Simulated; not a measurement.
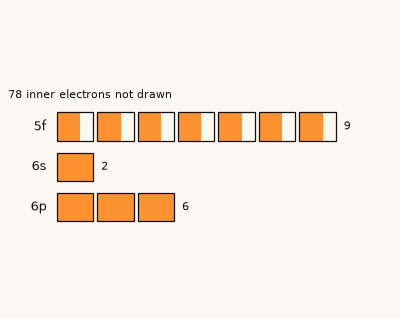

The outer shells as the input fills them: a box for each of the 2l + 1 orbitals, shaded by the share of the shell that is filled, with the electron count at the right.

# Run report: Bk²⁺, atomic calculation

System: Bk²⁺ (Z = 97, 95 electrons) in the configuration [Rn] 5f9.
Method: scalar-relativistic Kohn-Sham, LDA (Slater exchange, Perdew-Wang correlation), spin-unpolarised, spherical densities, finite nucleus (the in-house radial solver).

The input:
```
Z 97
configuration [Rn] 5f9
relativity scalar-relativistic
functional lda,pw
spin unpolarised
nucleus finite rms 5.8153 fm
c 137.035999084
```

Energies in input and log are in hartree, lengths in bohr (the nuclear radius in fm).

Hardware: 1 thread of Arm Neoverse V2, 108 GiB of memory available, shared host.

Launched within a batch (the task file carries these settings):
```bash
python <driver script> task.json out
```

Log:
```
1s      1   2.0000       -4850.05889980
2s      1   2.0000        -926.23776853
2p      1   6.0000        -755.21185794
3s      1   2.0000        -238.16636013
3p      1   6.0000        -191.26847088
3d      1  10.0000        -153.69438354
4s      1   2.0000         -62.85331828
4p      1   6.0000         -47.55911866
4d      1  10.0000         -33.27352812
4f      1  14.0000         -18.54148953
5s      1   2.0000         -14.66221948
5p      1   6.0000          -9.79168071
5d      1  10.0000          -4.98103706
5f      1   9.0000          -0.65674419
6s      1   2.0000          -2.52755243
6p      1   6.0000          -1.40081984
Etot -32031.901342292767
Ekin 38507.90992461818
Encl -81827.66817940652
Eh 11791.990774731996
Exc -504.13386223641953
err 1.154261710091702e-08
it 16
```

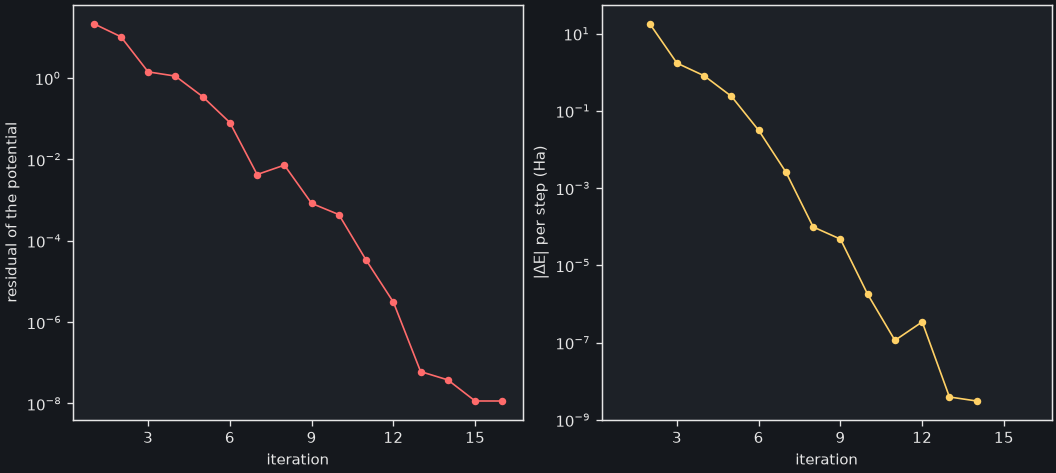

Convergence: residual of the potential and change of the energy from step to step (the smallest changes aren't drawn) against the iteration. The residual falls almost steadily, with no more than small rises or pauses. It goes from 22 to 1.1×10⁻⁸ in 16 steps.

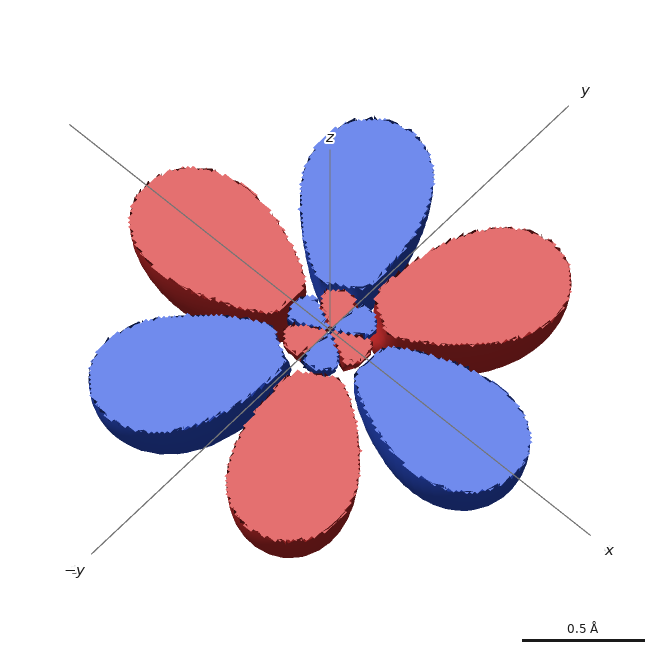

The 5f(x(x²−3y²)) orbital. The radial function comes from the spherical calculation and is multiplied by a real spherical harmonic; the overall sign is chosen so that the largest lobe of P(r) is positive; at the scalar-relativistic level it is the large component. The surface of constant |ψ| that holds about 80 % of the electron is drawn, blue where ψ is positive and red where it is negative, with the half in front of the xy plane cut away and the cut face painted. It has three nodal planes that hold the z axis and 1 radial node, at r = 0.392 bohr. The outermost maximum of P² lies at 0.898 bohr, ⟨r⟩ = 1.22 bohr, 90 % of the charge lies within 1.99 bohr, and the eigenvalue is −17.9 eV, with 9 electrons in the shell.

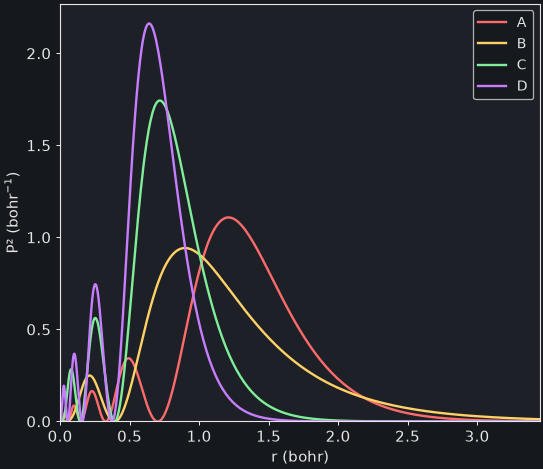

The radial probability densities P² of 5f, 5d, 6s and 5p. A is 6s; B is 5f; C is 5d; D is 5p. 5p: outer maximum at 0.641 bohr, ⟨r⟩ = 0.679 bohr, 3 nodes, eigenvalue −266.4 eV; 5d: outer maximum at 0.717 bohr, ⟨r⟩ = 0.789 bohr, 2 nodes, eigenvalue −135.5 eV; 5f: outer maximum at 0.898 bohr, ⟨r⟩ = 1.22 bohr, 1 node, eigenvalue −17.9 eV; 6s: outer maximum at 1.21 bohr, ⟨r⟩ = 1.33 bohr, 5 nodes, eigenvalue −68.8 eV. The innermost lobes are too small to be seen at this scale.

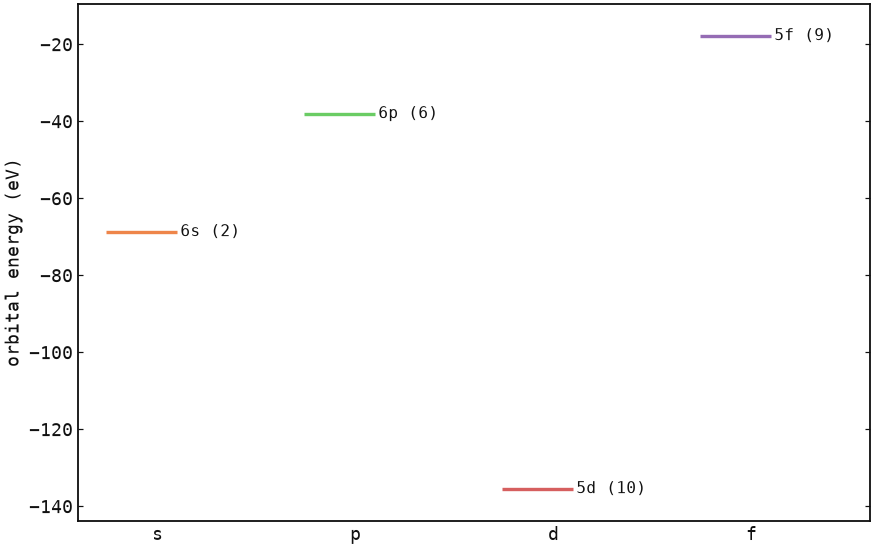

The outer levels are drawn (occupations in brackets). The highest occupied level is 5f at −17.9 eV. From the top down the occupied levels run 5f (−17.9 eV), 6p (−38.1 eV), 6s (−68.8 eV), 5d (−135.5 eV).

Summary:

- outcome: converged
- total energy: −32031.9013 hartree
- kinetic energy: 38507.9099 hartree
- electron–nucleus energy: −81827.6682 hartree
- Hartree energy: 11791.9908 hartree
- exchange–correlation energy: −504.133862 hartree
- radius at density 0.001 e/bohr³: 3.61 bohr
- SCF iterations: 16

Cost: the run behind this took 0.17 s of wall time on one thread of Arm Neoverse V2. The machine was shared with other jobs, which can slow a run.
